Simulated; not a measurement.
# MgS: from ε₂ to the dielectric constant ε∞

Niningerite (MgS) in the cubic space group Fm3̄m; a = 5.203 Å. The response was computed with PBE, from independent transitions between the bands, on a mesh of 10 × 10 × 10 k-points, with Gaussian lines of 0.25 eV full width.

All transitions between bands add to the electrons' share of the dielectric constant, ε∞, each weighted by the inverse of its energy.

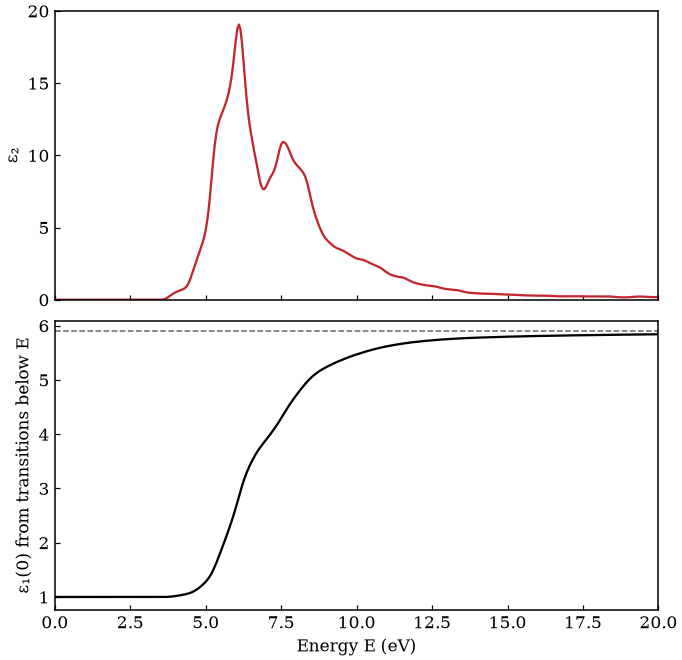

The lower curve adds up the transitions by ε₁(0) = 1 + (2/π) ∫ ε₂(E)/E dE, from zero to the energy on the axis. The dashed line marks where the run's own curve of ε₁ starts, 5.90. Half of what exceeds 1 is reached at 6.5 eV; transitions above 8 eV add 1.18. The integral ends at 5.84, within one per cent of that line. Weighted with E instead of 1/E, the same integral counts electrons: up to 20 eV it comes to 6.7 electrons for each MgS.

Without local fields ε∞ as a rule comes out larger than with them. The attraction between electron and hole is left out; it would move strength to lower energies. Since PBE tends to underestimate gaps, a measured ε∞ is probably lower.

The run (SCF and optical response, PBE, MgS, 2 atoms, k-mesh 7×7×7, cutoff 420 eV, dense mesh 10×10×10) took 3.2 s on 4 threads of Intel Xeon 6975P-C (Granite Rapids), shared host.
